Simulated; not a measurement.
# Ionisation of Zn⁺: one atom, several choices of relativity

Aim: the ionisation energy of Zn⁺ ([Ar] 3d10 4s1) to Zn²⁺ ([Ar] 3d10) for each choice of relativity, and which comes nearest the tabulated value.

Method: Kohn-Sham, LDA (Slater exchange, Perdew-Wang correlation), spin-unpolarised, spherical densities. Code: a radial shooting solver on a logarithmic mesh, Libxc functionals.

2 further runs of the same task are left out: 2 set aside as unsound or not needed.

**1. Starting point**

| Item | Value |
| --- | --- |
| element | zinc (Z = 30) |
| charge | +1 |
| electrons | 29 |
| configuration | [Ar] 3d10 4s1 |
| ion | Zn²⁺, [Ar] 3d10 |
| choices | non-relativistic; scalar-relativistic; Dirac, 2j+1 shares; scalar-relativistic, finite nucleus; Dirac, 2j+1 shares, finite nucleus; Dirac, c × 0.85; Dirac, c × 3; Dirac, c × 1.25 |

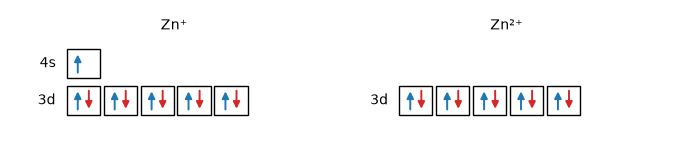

Outer shells as boxes.

**2. non-relativistic: Zn⁺**

Settings of this run:

```text
Z 30
configuration [Ar] 3d10 4s1 4p0 5s0
relativity non-relativistic
functional lda,pw
spin unpolarised
nucleus point
```

**3. non-relativistic: Zn²⁺**

Settings of this run:

```text
Z 30
configuration [Ar] 3d10
relativity non-relativistic
functional lda,pw
spin unpolarised
nucleus point
```

**4. scalar-relativistic: Zn⁺**

Settings of this run:

```text
Z 30
configuration [Ar] 3d10 4s1 4p0 5s0
relativity scalar-relativistic
functional lda,pw
spin unpolarised
nucleus point
c 137.035999084
```

**5. scalar-relativistic: Zn²⁺**

Settings of this run:

```text
Z 30
configuration [Ar] 3d10
relativity scalar-relativistic
functional lda,pw
spin unpolarised
nucleus point
c 137.035999084
```

**6. Dirac, 2j+1 shares: Zn⁺**

Settings of this run:

```text
Z 30
configuration [Ar] 3d10 4s1 4p0 5s0
relativity Dirac
functional lda,pw
spin unpolarised
j_filling average
nucleus point
c 137.035999084
```

**7. Dirac, 2j+1 shares: Zn²⁺**

Settings, as their differences from step 6:

```diff
@@ -1,3 +1,3 @@
 Z 30
-configuration [Ar] 3d10 4s1 4p0 5s0
+configuration [Ar] 3d10
 relativity Dirac
```

**8. scalar-relativistic, finite nucleus: Zn⁺**

Settings of this run:

```text
Z 30
configuration [Ar] 3d10 4s1 4p0 5s0
relativity scalar-relativistic
functional lda,pw
spin unpolarised
nucleus finite rms 3.9283 fm
c 137.035999084
```

**9. scalar-relativistic, finite nucleus: Zn²⁺**

Settings of this run:

```text
Z 30
configuration [Ar] 3d10
relativity scalar-relativistic
functional lda,pw
spin unpolarised
nucleus finite rms 3.9283 fm
c 137.035999084
```

**10. Dirac, 2j+1 shares, finite nucleus: Zn⁺**

Settings of this run:

```text
Z 30
configuration [Ar] 3d10 4s1 4p0 5s0
relativity Dirac
functional lda,pw
spin unpolarised
j_filling average
nucleus finite rms 3.9283 fm
c 137.035999084
```

**11. Dirac, 2j+1 shares, finite nucleus: Zn²⁺**

Settings, as their differences from step 10:

```diff
@@ -1,3 +1,3 @@
 Z 30
-configuration [Ar] 3d10 4s1 4p0 5s0
+configuration [Ar] 3d10
 relativity Dirac
```

**12. Dirac, c × 0.85: Zn⁺**

Settings of this run:

```text
Z 30
configuration [Ar] 3d10 4s1 4p0 5s0
relativity Dirac
functional lda,pw
spin unpolarised
j_filling average
nucleus point
c 116.4806
```

**13. Dirac, c × 0.85: Zn²⁺**

Settings of this run:

```text
Z 30
configuration [Ar] 3d10
relativity Dirac
functional lda,pw
spin unpolarised
j_filling average
nucleus point
c 116.4806
```

**14. Dirac, c × 3: Zn⁺**

Settings of this run:

```text
Z 30
configuration [Ar] 3d10 4s1 4p0 5s0
relativity Dirac
functional lda,pw
spin unpolarised
j_filling average
nucleus point
c 411.108
```

**15. Dirac, c × 3: Zn²⁺**

Settings of this run:

```text
Z 30
configuration [Ar] 3d10
relativity Dirac
functional lda,pw
spin unpolarised
j_filling average
nucleus point
c 411.108
```

**16. Dirac, c × 1.25: Zn⁺**

Settings of this run:

```text
Z 30
configuration [Ar] 3d10 4s1 4p0 5s0
relativity Dirac
functional lda,pw
spin unpolarised
j_filling average
nucleus point
c 171.295
```

**17. Dirac, c × 1.25: Zn²⁺**

Settings of this run:

```text
Z 30
configuration [Ar] 3d10
relativity Dirac
functional lda,pw
spin unpolarised
j_filling average
nucleus point
c 171.295
```

Before running it: what results should come out? Wanted: for each run, relativity; E(Zn⁺); Δ-SCF; −ε(HOMO); <r> HOMO; error.

The runs gave:

| relativity | E(Zn⁺) (hartree) | Δ-SCF (eV) | −ε(HOMO) (eV) | <r> HOMO (bohr) | error (eV) |
| --- | --- | --- | --- | --- | --- |
| non-relativistic | -1776.19551 | 18.392 | 14.045 | 2.417 | +0.43 |
| scalar-relativistic | -1792.94597 | 18.763 | 14.342 | 2.378 | +0.80 |
| Dirac, 2j+1 shares | -1793.01117 | 18.763 | 14.340 | 2.378 | +0.80 |
| scalar-relativistic, finite nucleus | -1792.93721 | 18.763 | 14.341 | 2.378 | +0.80 |
| Dirac, 2j+1 shares, finite nucleus | -1793.00241 | 18.763 | 14.340 | 2.378 | +0.80 |
| Dirac, c × 0.85 | -1799.68677 | 18.913 | 14.460 | 2.363 | +0.95 |
| Dirac, c × 3 | -1778.02515 | 18.432 | 14.077 | 2.412 | +0.47 |
| Dirac, c × 1.25 | -1786.86564 | 18.627 | 14.232 | 2.392 | +0.66 |

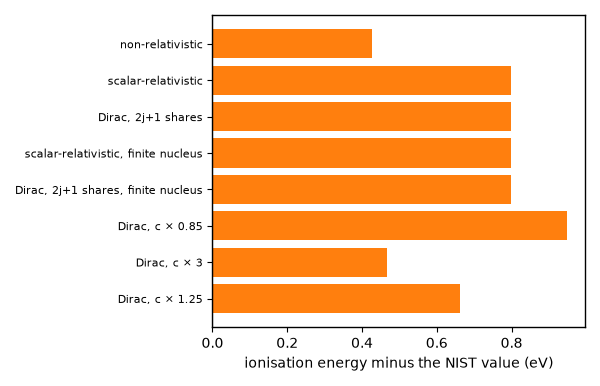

Each choice against the tabulated value.

**Reading.** The NIST Atomic Spectra Database lists 17.964 eV (measured). Nearest is non-relativistic (+0.43 eV off), farthest Dirac, 2j+1 shares (+0.80 eV). A non-relativistic run comes nearest only by cancelling errors. Runs with a scaled speed of light are not ranked. The ionisation energies span 0.52 eV, the total energies of Zn⁺ 639 eV (scaled speeds of light included): most of the change in the total cancels in the difference. From the non-relativistic level to Dirac, 2j+1 shares, finite nucleus the 1s level goes from -9396.8 to -9514.3 eV and the ionisation energy moves by +0.37 eV. Levels marked c × scale the speed of light and are no model of nature. Spin polarisation and multiplet splitting of open shells are left out at every level.

**Sources of the measured values.**

NIST Atomic Spectra Database reports: ionisation energy of Zn⁺ 17.9644 eV.

Cost: 16 timed runs behind this needed 0.08 to 0.13 s of wall time each (median 0.11 s), on one thread (processor not recorded).
